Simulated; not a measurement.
## Single-point calculation of Zr3Mn

Zr3Mn (Pm-3m, 4 atoms in the cell), computed with DFT PBE, scalar-relativistic, plane waves, PAW, spin-polarised.

The structure derives from a Materials Project entry. Figures and captions count atoms from 1; the log counts them from 0 in places.

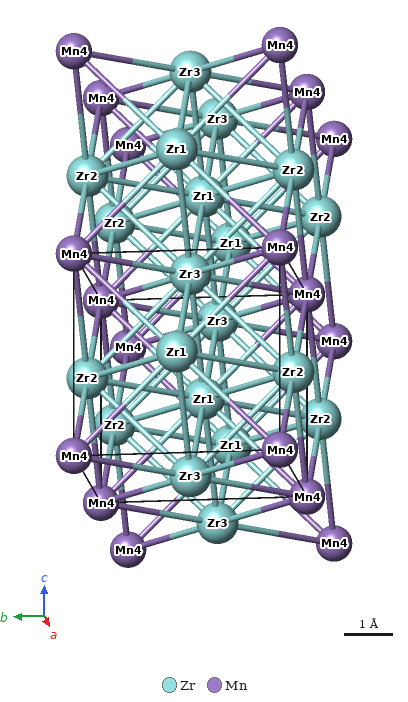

**Figure 1.** The structure as given in the input (ball-and-stick view of the cell of the calculation, repeated 2 × 1 × 2, seen at an oblique angle; atoms are numbered from 1 in the order of the input).

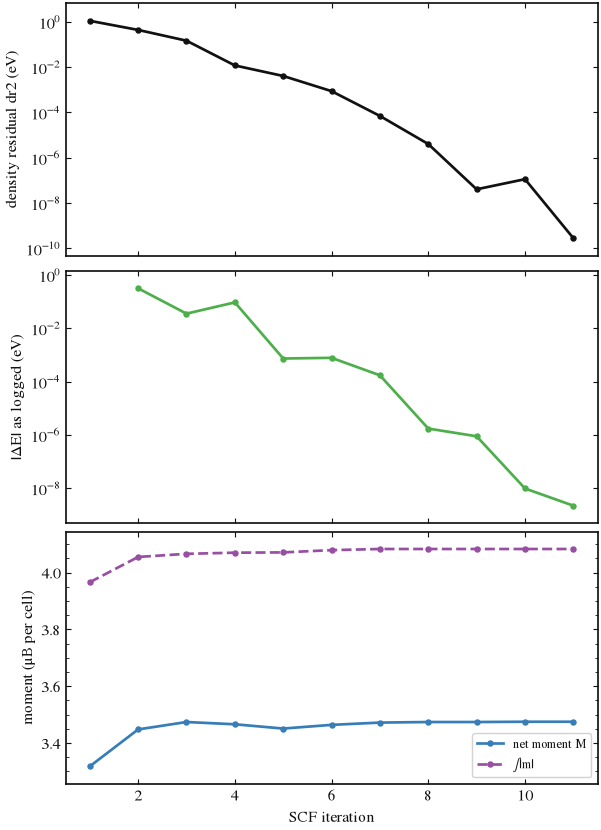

**Figure 2.** Convergence of the self-consistent field: density residual dr2, size of the energy change and magnetic moment against the SCF iteration. The residual comes down, with one marked jump up, by a factor of about 3, at step 10. The net moment goes from 3.3 to 3.5 μB per cell.

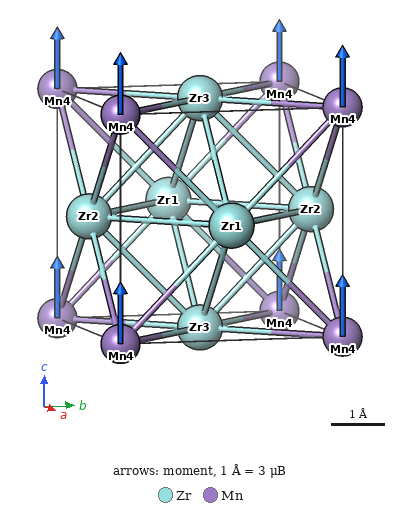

**Figure 3.** Magnetic moments of the sites as blue arrows (ball-and-stick view of the cell of the calculation, seen slightly off an axis; atoms are numbered from 1 in the order of the input); small moments hardly show. The run is collinear, so the axis drawn is arbitrary. Site moments: Mn4 (3.61 μB). They are counted near the atoms and needn't add up to the moment of the cell.

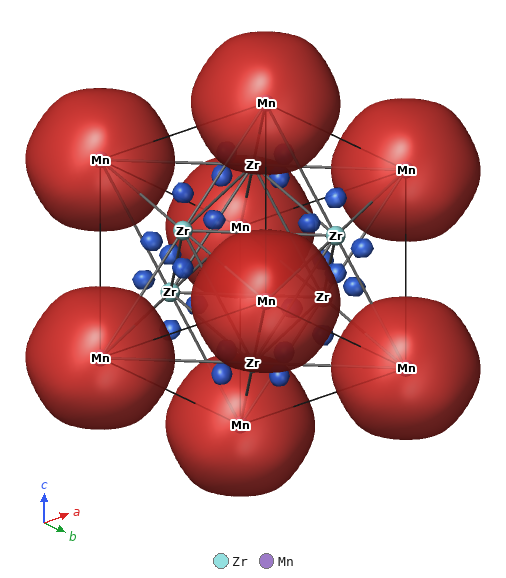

**Figure 4.** Isosurfaces of the spin density (up minus down) at +0.02 (red) and −0.02 e/Å³ (blue), seen at an oblique angle. Sticks mark near contacts. The outline is the cell set on symmetry axes. The cell of the calculation (4 atoms) carries 3.5 μB net. In a PAW calculation such maps are meaningful between the atoms, not at the nuclei.

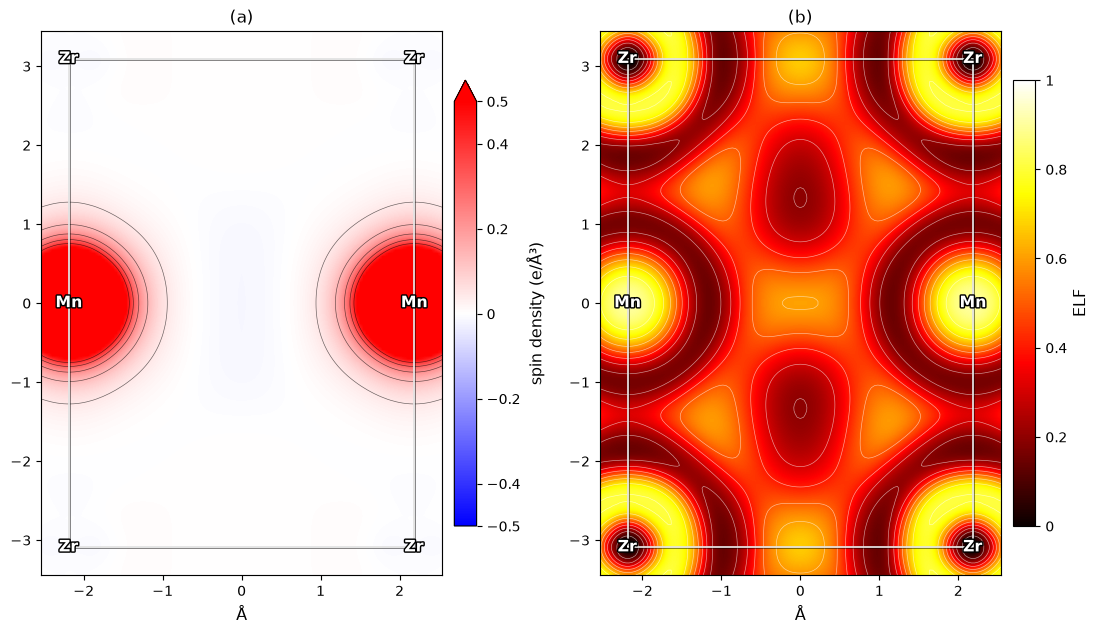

**Figure 5.** (a) spin density (up minus down); (b) ELF on the (101) plane of the conventional cell. Atoms in the plane: Zr and Mn. Zr–Mn (3.09 Å): the ELF is about 0.30 at the midpoint (no localised pair between them).The strong features right at Zr and Mn lie inside the PAW spheres (semicore, d or f shells) and say nothing about bonding. The cell of the calculation (4 atoms) carries 3.5 μB net.

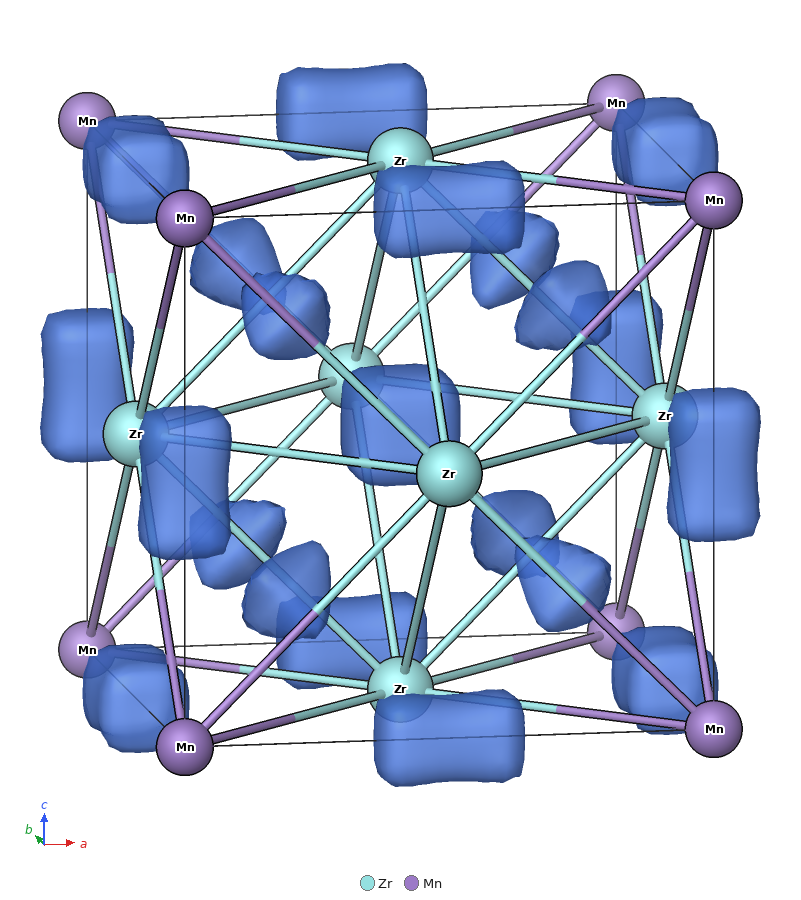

**Figure 6.** Isosurface of the electron localisation function at 0.5 (blue), seen slightly off an axis. Core shells and regions of very low density are left out. Sticks mark near contacts. The outline is the cell set on symmetry axes. Along the contacts the grid gives the following. Zr–Zr (3.09 Å): the ELF is about 0.20 at the midpoint (no shared electron pair). Zr–Mn (3.09 Å): the ELF is about 0.30 at the midpoint (no shared electron pair).

The input and output of the run follow.

Input file:
```yaml
crystal:
  lattice:
    - [4.37322, 0.0, 0.0]
    - [0.0, 4.37322, 0.0]
    - [0.0, 0.0, 4.37322]
  atoms:
    - { symbol: Zr, position: [0.0, 0.5, 0.5], spin: -0.15 }
    - { symbol: Zr, position: [0.5, 0.0, 0.5], spin: -0.15 }
    - { symbol: Zr, position: [0.5, 0.5, 0.0], spin: -0.15 }
    - { symbol: Mn, position: [0.0, 0.0, 0.0], spin: 3.84 }
basis:
  ecutwfc: 420
kpoints:
  mp_grid: { grid: [10, 10, 10] }
hamiltonian:
  xc: pbe
scf:
  occupations: { method: gaussian, width: 0.1 }
output:
  forces: true
  stress: true
  eigenvalues: true
  populations: true
  write_density: true
  write_potential: true
  elf: true
  volumetric_format: npy
magnetization:
  spin_polarized: true
```

Run as:
```bash
dft run input.yaml --threads 1 --pin off --max-ram 2560MiB --backend cpu --events-out ev --progress --plain --runs-dir out
```

What the program printed:
```
Engine: dft, aarch64-unknown-linux-gnu
Pseudopotentials: kind: paw
Pseudopotential: Zr, paw, valence charge 12, recommended cutoff 420 eV (normal), Zr.paw
Pseudopotential: Mn, paw, valence charge 15, recommended cutoff 420 eV (normal), Mn.paw
Functional definition: PBE
  parameter kappa = 0.804
  parameter beta = 0.06672455060314922
  exchange = pbe_x(kappa = kappa, mu = beta*pi^2/3)
  correlation = pbe_c(beta = beta)
Crystal: 4 atoms, lattice volume = 83.638 Å³
Basis set: ecut = 420 eV, 1647 PW (Γ), exchange–correlation on 60×60×60 points (8 copies of the dense FFT grid, shifted against one another)
Bands: 34, of which v1, the nominal top of the filled ones, is band 26 counted from 1 (25 counted from 0)
Symmetry: 48 space group operations
Space group: Pm-3m (ITA 221), of the structure as read, at distance tolerance 4.4e-5 Å
Magnetic group: BNS 221.92 (UNI 1594), of the structure as read, at distance tolerance 4.4e-5 Å
k-points: 56 of 1000
Non-local potential: Zr, projectors of the file, l = 0: 3, l = 1: 2, l = 2: 2, l = 3: 2
Non-local potential: Mn, projectors of the file, l = 0: 3, l = 1: 2, l = 2: 3, l = 3: 1
PAW form: soft (Blöchl's): semilocal exchange-correlation on the pseudo side does not see the compensation charge
PAW one-centre angular grid: Zr, 590 points (default); XC on 64 Gauss nodes
PAW one-centre angular grid: Mn, 590 points (default); XC on 64 Gauss nodes
Initial density: superposition of atomic densities (chi_scale 0.1, normalization cell)
Starting moments: Σ|m| = 4.29 μB on 4 of 4 sites
Initial wavefunctions: pseudopotential atomic-orbital guess
Functional: x = pbe(κ = 0.804, μ = 0.2195149727645171), c = pbe(β = 0.06672455060314922)
iter 1 solved again at ethr=2.16e-3 eV; its pass at ethr=3.10e-3 eV (dr2=1.10e0 eV) is discarded
SCF iter   1: F=—  HF=-16449.951741 eV  |F-HF|=—  |Δ(HF+E_count)|=         —  Δρ=2.47e-2 (↑2.47e-2 ↓1.40e-2)  dr2=1.11e0  dr2_m=8.14e-2  M=3.318 μB ∫|m|=3.966 μB  β_m=0.30  ethr=2.16e-3  ⟨swp⟩=1.0  Hψ=16612  notcnv=0
Mixer restart at iter 1: flushing history
preconditioner: auto → Kerker (q_TF=auto, 2.512 Å⁻¹)  [metal: Δε(μ)=0.001 eV  Ē_g=3.711 eV  σ=0.100 eV  W_gap=0.00  n_scr=26 (ndim 8)  ℏωp=17.7 eV  f_vac=0.000  D(μ)=6.23/eV (n_scr^D=80)]
spin=Collinear: Kerker preconditioning applied to the charge; magnetization (m = ρ↑ − ρ↓) channel mixes plain (no charge-response kernel on spin).
SCF iter   2: F=—  HF=-16449.637216 eV  |F-HF|=—  |Δ(HF+E_count)|=   3.15e-1  Δρ=1.07e-2 (↑1.04e-2 ↓1.07e-2)  dr2=4.39e-1  dr2_m=4.70e-3  M=3.448 μB ∫|m|=4.055 μB  β_m=0.41  ethr=2.16e-3  ⟨swp⟩=2.1  Hψ=5280  notcnv=0
SCF iter   3: F=—  HF=-16449.672631 eV  |F-HF|=—  |Δ(HF+E_count)|=   3.54e-2  Δρ=6.18e-3 (↑6.01e-3 ↓6.18e-3)  dr2=1.47e-1  dr2_m=1.54e-3  M=3.474 μB ∫|m|=4.066 μB  β_m=0.61  ethr=8.61e-4  ⟨swp⟩=2.4  Hψ=5790  notcnv=0  defer=84
SCF iter   4: F=—  HF=-16449.766114 eV  |F-HF|=—  |Δ(HF+E_count)|=   9.35e-2  Δρ=2.03e-3 (↑1.48e-3 ↓2.03e-3)  dr2=1.19e-2  dr2_m=3.58e-4  M=3.466 μB ∫|m|=4.070 μB  β_m=0.80  ethr=2.88e-4  ⟨swp⟩=2.3  Hψ=6696  notcnv=0  defer=92
SCF iter   5: F=—  HF=-16449.765378 eV  |F-HF|=—  |Δ(HF+E_count)|=   7.35e-4  Δρ=1.47e-3 (↑1.47e-3 ↓9.56e-4)  dr2=4.08e-3  dr2_m=5.69e-5  M=3.451 μB ∫|m|=4.071 μB  β_m=0.86  ethr=2.34e-5  ⟨swp⟩=2.0  Hψ=5420  notcnv=0  defer=94
SCF iter   6: F=—  HF=-16449.766157 eV  |F-HF|=—  |Δ(HF+E_count)|=   7.79e-4  Δρ=5.01e-4 (↑4.65e-4 ↓5.01e-4)  dr2=8.73e-4  dr2_m=2.57e-6  M=3.464 μB ∫|m|=4.079 μB  β_m=0.93  ethr=8.00e-6  ⟨swp⟩=2.0  Hψ=4886  notcnv=0  defer=93
SCF iter   7: F=—  HF=-16449.766329 eV  |F-HF|=—  |Δ(HF+E_count)|=   1.72e-4  Δρ=1.42e-4 (↑1.17e-4 ↓1.42e-4)  dr2=7.03e-5  dr2_m=5.65e-7  M=3.472 μB ∫|m|=4.083 μB  β_m=0.88  ethr=1.71e-6  ⟨swp⟩=2.0  Hψ=4744  notcnv=0  defer=99
SCF iter   8: F=—  HF=-16449.766327 eV  |F-HF|=—  |Δ(HF+E_count)|=   1.73e-6  Δρ=3.73e-5 (↑2.85e-5 ↓3.73e-5)  dr2=4.05e-6  dr2_m=6.47e-8  M=3.474 μB ∫|m|=4.083 μB  β_m=0.94  ethr=1.38e-7  ⟨swp⟩=2.0  Hψ=4797  notcnv=0  defer=101
SCF iter   9: F=—  HF=-16449.766328 eV  |F-HF|=—  |Δ(HF+E_count)|=   8.90e-7  Δρ=1.12e-5 (↑1.12e-5 ↓7.88e-6)  dr2=4.08e-8  dr2_m=5.63e-8  M=3.474 μB ∫|m|=4.083 μB  β_m=0.97  ethr=7.95e-9  ⟨swp⟩=2.0  Hψ=4870  notcnv=0  defer=100
SCF iter  10: F=—  HF=-16449.766328 eV  |F-HF|=—  |Δ(HF+E_count)|=   9.81e-9  Δρ=7.13e-6 (↑3.79e-6 ↓7.13e-6)  dr2=1.14e-7  dr2_m=4.60e-9  M=3.475 μB ∫|m|=4.083 μB  β_m=0.99  ethr=8.00e-11  ⟨swp⟩=2.0  Hψ=6698  notcnv=0  defer=101
SCF iter  11: F=-16449.766328 eV  HF=-16449.766328 eV  |F-HF|=4.22e-10  |Δ(HF+E_count)|=   2.22e-9  Δρ=8.62e-7 (↑8.62e-7 ↓6.74e-7)  dr2=2.85e-10  dr2_m=3.73e-10  M=3.475 μB ∫|m|=4.083 μB  ethr=8.00e-11  ⟨swp⟩=7.9  Hψ=19535  notcnv=0
SCF 1 converged in 11 iterations: F = -16449.766328 eV  dr2 = 2.85e-10
  greatest PAW one-centre occupation: 1.001 electrons in one spin orbital (limit 2), on the Mn atom at site 3 (counted from 0), in its partial waves of l = 1
SCF converged after 11 iterations
Magnetization: 3.4748 μB (27.2374 up, 23.7626 down)
Absolute magnetization: 4.0822 μB (∫|ρ↑−ρ↓|, with the PAW one-centre terms)
Spin contamination: 0.5786 ħ² per cell (⟨S²⟩ above its minimum at these occupations)
Per-site moments (μB) at R_I (Å): [(-0.049488498303894866, 1.2755875760185111), (-0.049488498303894464, 1.2755875760185111), (-0.04948849830389388, 1.2755875760185111), (3.60986522761507, 1.2755875760185111)]
Free energy (F): -16449.766328 eV
Harris-Foulkes:  -16449.766328 eV  (|F-HF|=4.22e-10)
Internal energy: -16449.733290 eV  (E = F + TS)
E sigma→0 (E₀):  -16449.749809 eV
Entropy (-TS):   -0.033038 eV (-8.260 meV/atom)
Fermi energy:    14.117902 eV
--- Per-component energies (eV) ---
  E_band       = -529.128982
  E_kinetic    = 1299.925132
  E_local      = -4027.527293  (includes V_loc(G=0)·N_el)
  E_nonlocal   = 487.749105
  E_hartree    = 1485.021274
  E_xc         = -597.128501
  E_vxc        = -716.260268  (∫ρ·V_xc dr)
  E_paw        = -10164.461186  (= ΣΔE_a)
  E_vpaw       = -543.057399  (= ΣTr[D̂ρ^β])
  E_aug_tail   = 0.000063  (compensation charges beyond the density's cutoff)
  E_ewald      = -4933.311885
  E_smearing   = -0.033038  (= −TS)
  E_closure    = 0.000000  (closes the sum)
  Σ components = -16449.766328   (vs F -16449.766328, Δ=0.00e0)
--- Forces (eV/Å), atoms counted from 1 ---
  atom   1  Zr     0.00000000    -0.00000000     0.00000000
  atom   2  Zr     0.00000000    -0.00000000     0.00000000
  atom   3  Zr     0.00000000     0.00000000    -0.00000000
  atom   4  Mn    -0.00000000    -0.00000000     0.00000000
  max |Σ_I F_I| component: 4.63e-29 eV/Å
--- Stress (GPa, compression-positive) ---
       -0.251404      -0.000000       0.000000
       -0.000000      -0.251404       0.000000
        0.000000       0.000000      -0.251404
  P = ⅓ Tr σ = -0.2514 GPa (-2.514 kbar)
--- Band table (eV; the first three rows and the last of 112) ---
  k-point 0 ↑: bands = ["-66.8205", "-35.5448", "-35.5448", "-35.5448", "-34.4396", "-34.2258", "-34.2258", "-12.8457", "-12.8457", "-12.8457", "-12.2733", "-12.2733", "-12.2733", "-11.9758", "-11.9758", "-11.9758", "8.1047", "10.5259", "10.6902", "10.6902", "11.1223", "11.1223", "11.1223", "13.4861", "13.4861", "13.4861", "14.2574", "14.2574", "16.6935", "16.6935", "16.6935", "17.3644", "17.3644", "17.3644"]
  k-point 1 ↑: bands = ["-66.8205", "-35.5450", "-35.5448", "-35.5448", "-34.4348", "-34.2304", "-34.2257", "-12.8339", "-12.8339", "-12.8276", "-12.2778", "-12.2778", "-12.2755", "-12.0007", "-11.9849", "-11.9849", "8.2135", "10.6104", "10.7326", "10.7483", "11.1535", "11.1704", "11.1704", "13.4588", "13.5114", "13.5114", "14.1137", "14.3048", "16.2272", "16.2272", "16.5269", "17.2921", "17.7702", "17.7702"]
  k-point 2 ↑: bands = ["-66.8205", "-35.5456", "-35.5448", "-35.5448", "-34.4212", "-34.2436", "-34.2256", "-12.8007", "-12.8007", "-12.7744", "-12.2919", "-12.2919", "-12.2813", "-12.0717", "-12.0083", "-12.0083", "8.5302", "10.7695", "10.9033", "10.9225", "11.2404", "11.3072", "11.3072", "13.3809", "13.5612", "13.5612", "13.6888", "14.4542", "15.6426", "15.6426", "16.1753", "17.1136", "17.9278", "17.9699"]
  k-point 55 ↓: bands = ["-63.1203", "-34.3222", "-34.3222", "-34.3222", "-31.9126", "-31.9126", "-31.9126", "-13.1712", "-12.8096", "-12.8096", "-12.8096", "-12.0331", "-12.0331", "-12.0331", "-12.0131", "-12.0131", "10.5398", "11.5121", "11.5121", "11.5121", "14.8312", "14.8312", "14.8312", "14.8675", "14.8675", "14.9128", "14.9128", "14.9128", "14.9605", "14.9605", "14.9605", "15.7934", "17.7730", "17.7730"]
--- Löwdin populations: 4 sites ---
  site symbol       q [e]    m [muB]
     0     Zr     12.0631    -0.0849
     1     Zr     12.0631    -0.0849
     2     Zr     12.0631    -0.0849
     3     Mn     14.4052     3.7044
  spilling = 0.007951 (of n_electrons = 51.000000)
```

File populations.tsv:
```
# site	symbol	l	j	q_up	q_dn
# orbitals = lowdin
# n_electrons = 51.000000
# spilling = 0.007951
0	Zr	0_4S	-	0.970554	0.970672
0	Zr	0_5S	-	0.419184	0.419458
0	Zr	1_4P	-	2.984236	2.983814
0	Zr	2_4D	-	1.615123	1.700054
1	Zr	0_4S	-	0.970554	0.970672
1	Zr	0_5S	-	0.419184	0.419458
1	Zr	1_4P	-	2.984236	2.983814
1	Zr	2_4D	-	1.615123	1.700054
2	Zr	0_4S	-	0.970554	0.970672
2	Zr	0_5S	-	0.419184	0.419458
2	Zr	1_4P	-	2.984236	2.983814
2	Zr	2_4D	-	1.615123	1.700054
3	Mn	0_3S	-	0.999050	0.999235
3	Mn	0_4S	-	0.438097	0.364916
3	Mn	1_3P	-	2.998020	2.997294
3	Mn	2_3D	-	4.619634	0.988954
```

Summary:

```json
{"quantity": "outcome", "value": "converged"}
{"quantity": "space group (tolerance 0.01 Å)", "value": "Pm-3m (221)"}
{"quantity": "electrons treated", "value": "51"}
{"quantity": "free energy", "value": "−16449.7663 eV"}
{"quantity": "Fermi energy", "value": "14.118 eV"}
{"quantity": "gap on the k-point mesh", "value": "none (metallic)"}
{"quantity": "net moment of the cell", "value": "3.47 μB"}
{"quantity": "integrated absolute moment", "value": "4.08 μB"}
{"quantity": "pressure", "value": "−0.25 GPa"}
{"quantity": "largest force (length of the vector)", "value": "under 0.001 eV/Å"}
{"quantity": "hardware", "value": "1 thread of Arm Neoverse V2, 24 GiB of memory available, shared host"}
{"quantity": "wall time", "value": "23 s"}
{"quantity": "peak memory", "value": "0.53 GiB"}
```
